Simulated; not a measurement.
# Ge: single-point calculation

The run: single-point calculation of Ge (4 atoms in the cell). Method and program: DFT r2SCAN, scalar-relativistic, plane waves, PAW, no spin polarisation.

The structure derives from a Materials Project entry. Figures and captions count atoms from 1; the log counts them from 0 in places.

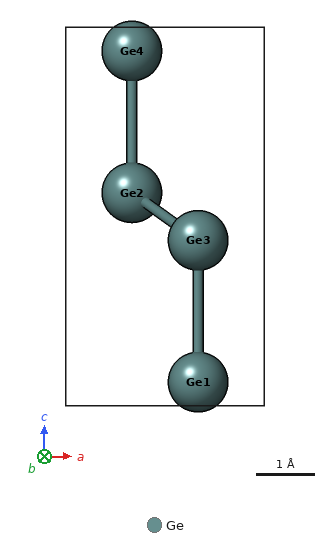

Figure 1. The structure as given in the input (ball-and-stick view of the cell of the calculation, along the b axis; atoms are numbered from 1 in the order of the input). Near neighbours in the crystal (not all of them lie inside the picture): Ge has 4 Ge at 2.45 to 2.47 Å.

## The input
```yaml
crystal:
  lattice:
    - [3.9975858431, 0.0, 0.0]
    - [-1.9987929216, 3.462010894, 0.0]
    - [0.0, 0.0, 6.59937795]
  atoms:
    - { symbol: Ge, position: [0.66666667, 0.33333333, 0.06290125] }
    - { symbol: Ge, position: [0.33333333, 0.66666667, 0.56290125] }
    - { symbol: Ge, position: [0.66666667, 0.33333333, 0.43709875] }
    - { symbol: Ge, position: [0.33333333, 0.66666667, 0.93709875] }
basis:
  ecutwfc: 500
kpoints:
  mp_grid: { grid: [6, 6, 4] }
hamiltonian:
  xc: r2scan
scf:
  occupations: { method: gaussian, width: 0.1 }
output:
  forces: true
  stress: true
  eigenvalues: true
```

Hardware: 2 threads of Intel Xeon @ 2.50GHz (Skylake/Cascade Lake), 189 GiB of memory available, shared host.

Command:
```bash
dft run input.yaml --threads 2 --pin off --max-ram 5120MiB --backend cpu --events-out ev --progress --plain --runs-dir out
```

## Log
```
Engine: dft, x86_64-unknown-linux-gnu
Pseudopotentials: kind: paw
Pseudopotential: Ge, paw, valence charge 14, recommended cutoff 500 eV (meta_gga), Ge.paw
Functional definition: r2SCAN
  parameter k0 = 0.174
  parameter k1 = 0.065
  parameter a1 = 4.9479
  exchange = r2scan_x(k0 = k0, k1 = k1, a1 = a1)
  correlation = r2scan_c
Crystal: 4 atoms, lattice volume = 91.333 Å³
Basis set: ecut = 500 eV, 2311 PW (Γ), exchange–correlation on 120×120×200 points (64 copies of the dense FFT grid, shifted against one another)
Bands: 34, of which v1, the nominal top of the filled ones, is band 28 counted from 1 (27 counted from 0)
Symmetry: 24 space group operations
Space group: P63/mmc (ITA 194), of the structure as read, at distance tolerance 4.5e-5 Å
k-points: 21 of 144
Non-local potential: Ge, projectors of the file, l = 0: 2, l = 1: 2, l = 2: 3, l = 3: 1
PAW form: soft (Blöchl's): semilocal exchange-correlation on the pseudo side does not see the compensation charge
PAW frozen core: Ge, regenerated for the run's functional (the file was generated under x = pbe(κ = 0.804, μ = 0.2195149727645171), c = pbe(β = 0.06672455060314922))
PAW one-centre angular grid: Ge, 590 points (default); XC on 160 Gauss nodes
Initial density: superposition of atomic densities (neutral atoms: chi_scale 0, normalization atom), corrected by the library's trained network
Initial wavefunctions: pseudopotential atomic-orbital guess
Functional: x = r2scan, c = r2scan; τ floored in thin density (d = 2e-4 eV/Å³)
SCF iter   1: F=—  HF=-17211.500539 eV  |F-HF|=—  |Δ(HF+E_count)|=         —  Δρ=6.67e-3  dr2=1.37e-2  dr2_τ=9.04e-3  ethr=1.77e-3  ⟨swp⟩=5.8  Hψ=2695  notcnv=0  defer=1
preconditioner: auto → Kerker (q_TF=auto, 2.515 Å⁻¹)  [metal: Δε(μ)=0.054 eV  Ē_g=23.510 eV  σ=0.100 eV  W_gap=0.28  n_scr=22 (ndim 8)  ℏωp=29.1 eV  f_vac=0.073  D(μ)=0.21/eV (n_scr^D=0)]
SCF iter   2: F=—  HF=-17211.519589 eV  |F-HF|=—  |Δ(HF+E_count)|=   1.91e-2  Δρ=2.00e-3  dr2=1.49e-3  dr2_τ=4.75e-5  ethr=2.45e-5  ⟨swp⟩=2.0  Hψ=1568  notcnv=0  defer=28
SCF iter   3: F=—  HF=-17211.519725 eV  |F-HF|=—  |Δ(HF+E_count)|=   1.36e-4  Δρ=1.41e-3  dr2=7.75e-4  dr2_τ=5.99e-6  ethr=2.66e-6  ⟨swp⟩=2.0  Hψ=1249  notcnv=0  defer=28
SCF iter   4: F=—  HF=-17211.519745 eV  |F-HF|=—  |Δ(HF+E_count)|=   2.05e-5  Δρ=1.57e-4  dr2=3.36e-5  dr2_τ=1.65e-7  ethr=1.38e-6  ⟨swp⟩=2.0  Hψ=769  notcnv=0  defer=28
SCF iter   5: F=—  HF=-17211.519745 eV  |F-HF|=—  |Δ(HF+E_count)|=   3.49e-8  Δρ=4.69e-5  dr2=3.41e-6  dr2_τ=3.52e-8  ethr=6.01e-8  ⟨swp⟩=2.0  Hψ=1275  notcnv=0  defer=28
SCF iter   6: F=—  HF=-17211.519745 eV  |F-HF|=—  |Δ(HF+E_count)|=   4.85e-7  Δρ=1.53e-5  dr2=2.97e-7  dr2_τ=2.76e-9  ethr=6.10e-9  ⟨swp⟩=2.0  Hψ=1275  notcnv=0  defer=28
SCF iter   7: F=-17211.519746 eV  HF=-17211.519746 eV  |F-HF|=1.57e-9  |Δ(HF+E_count)|=   1.15e-7  Δρ=3.62e-6  dr2=1.01e-8  dr2_τ=1.26e-10  ethr=1.79e-10  ⟨swp⟩=8.5  Hψ=2673  notcnv=0
SCF 1 converged in 7 iterations: F = -17211.519746 eV  dr2 = 1.01e-8
  greatest PAW one-centre occupation: 0.998 electrons in one spin orbital (limit 2), on the Ge atom at site 3 (counted from 0), in its partial waves of l = 2
```

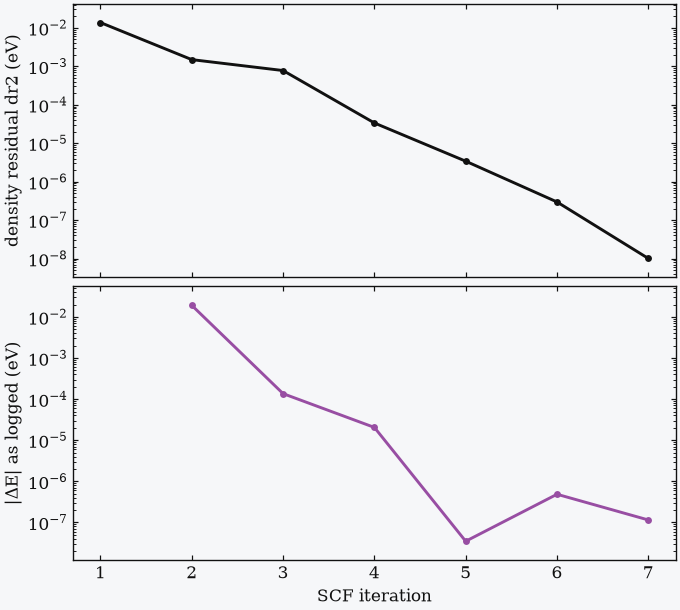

Figure 2. Convergence of the self-consistent field: density residual dr2 and size of the energy change against the SCF iteration. The residual falls at every step.

```
SCF converged after 7 iterations
Free energy (F): -17211.519746 eV
Harris-Foulkes:  -17211.519746 eV  (|F-HF|=1.57e-9)
Internal energy: -17211.518840 eV  (E = F + TS)
E sigma→0 (E₀):  -17211.519293 eV
Entropy (-TS):   -0.000906 eV (-0.226 meV/atom)
Fermi energy:    8.508245 eV
--- Per-component energies (eV) ---
  E_band       = -640.723141
  E_kinetic    = 444.059186
  E_local      = -9927.622810  (includes V_loc(G=0)·N_el)
  E_nonlocal   = 1680.268614
  E_hartree    = 4361.073461
  E_xc         = -276.326315
  E_vxc        = -271.501831  (∫ρ·V_xc dr)
  E_paw        = -8136.902410  (= ΣΔE_a)
  E_vpaw       = -1303.299642  (= ΣTr[D̂ρ^β])
  E_aug_tail   = 0.000065  (compensation charges beyond the density's cutoff)
  E_vtau       = 15.233824  (kinetic-family band-sum trace: ∫τ·v_τ [+ j·A + Jᵃ·Aᵃ] dr)
  E_ewald      = -5351.725568
  E_core_change = -4.343063  (= ΣΔE_core)
  E_smearing   = -0.000906  (= −TS)
  E_closure    = 0.000000  (closes the sum)
  Σ components = -17211.519746   (vs F -17211.519746, Δ=0.00e0)
--- Forces (eV/Å), atoms counted from 1 ---
  atom   1  Ge    -0.00000000     0.00000000     0.00034855
  atom   2  Ge     0.00000000    -0.00000000     0.00034855
  atom   3  Ge    -0.00000000     0.00000000    -0.00034855
  atom   4  Ge     0.00000000    -0.00000000    -0.00034855
  max |Σ_I F_I| component: 1.85e-17 eV/Å
--- Stress (GPa, compression-positive) ---
        0.030674      -0.000000       0.000000
       -0.000000       0.030674       0.000000
        0.000000       0.000000      -0.249587
  P = ⅓ Tr σ = -0.0627 GPa (-0.627 kbar)
--- Band table (eV; the first three rows and the last of 21) ---
  k-point 0: bands = ["-17.1734", "-17.1734", "-17.1353", "-17.1327", "-17.1327", "-17.1218", "-17.1056", "-17.1056", "-17.0498", "-17.0498", "-16.9176", "-16.9176", "-16.9096", "-16.8932", "-16.8866", "-16.8866", "-16.8633", "-16.8633", "-16.8357", "-16.8357", "-4.9751", "-2.8332", "0.4514", "6.7651", "6.7651", "8.1568", "8.4452", "8.4452", "8.5316", "8.7258", "10.7529", "10.7529", "11.2628", "13.1554"]
  k-point 1: bands = ["-17.1689", "-17.1689", "-17.1420", "-17.1420", "-17.1327", "-17.1231", "-17.0953", "-17.0953", "-17.0579", "-17.0579", "-16.9118", "-16.9118", "-16.9079", "-16.8963", "-16.8900", "-16.8900", "-16.8592", "-16.8592", "-16.8396", "-16.8396", "-4.7786", "-3.3792", "1.3972", "5.8396", "6.9380", "6.9380", "8.0690", "8.0690", "8.7353", "9.9516", "11.1406", "11.1406", "11.8792", "12.7377"]
  k-point 2: bands = ["-17.1570", "-17.1570", "-17.1570", "-17.1570", "-17.1272", "-17.1272", "-17.0762", "-17.0762", "-17.0762", "-17.0762", "-16.9028", "-16.9028", "-16.8998", "-16.8998", "-16.8998", "-16.8998", "-16.8493", "-16.8493", "-16.8493", "-16.8493", "-4.2092", "-4.2092", "3.4025", "3.4025", "7.4213", "7.4213", "7.4213", "7.4213", "9.3131", "9.3131", "11.9180", "11.9180", "11.9180", "11.9180"]
  k-point 20: bands = ["-17.1889", "-17.1889", "-17.1671", "-17.1671", "-17.0980", "-17.0980", "-17.0277", "-17.0277", "-17.0011", "-17.0011", "-16.9839", "-16.9839", "-16.9464", "-16.9464", "-16.9157", "-16.9157", "-16.8405", "-16.8405", "-16.8105", "-16.8105", "-1.7175", "-1.7175", "-0.1147", "-0.1147", "3.8877", "3.8877", "6.1913", "6.1913", "9.8595", "9.8595", "12.7575", "12.7575", "14.5306", "14.5306"]
```

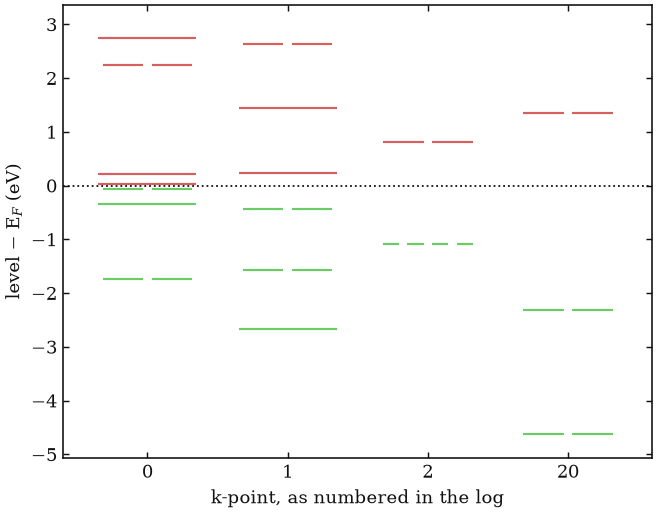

Figure 3. Kohn–Sham levels near the Fermi level (dotted) at the few k-points that the log prints; levels within 0.02 eV of each other stand side by side. Among these points the highest filled and lowest empty levels are 0.09 eV apart, which is the gap on the mesh.

## Summary

- outcome: converged
- space group (tolerance 0.01 Å): P6₃/mmc (194)
- electrons treated: 56
- free energy: −17211.5197 eV
- Fermi energy: 8.508 eV
- gap on the k-point mesh: 0.09 eV
- pressure: −0.06 GPa
- largest force (length of the vector): under 0.001 eV/Å
- wall time: 9.6 s (CPU time 15 s)
- peak memory: 0.59 GiB
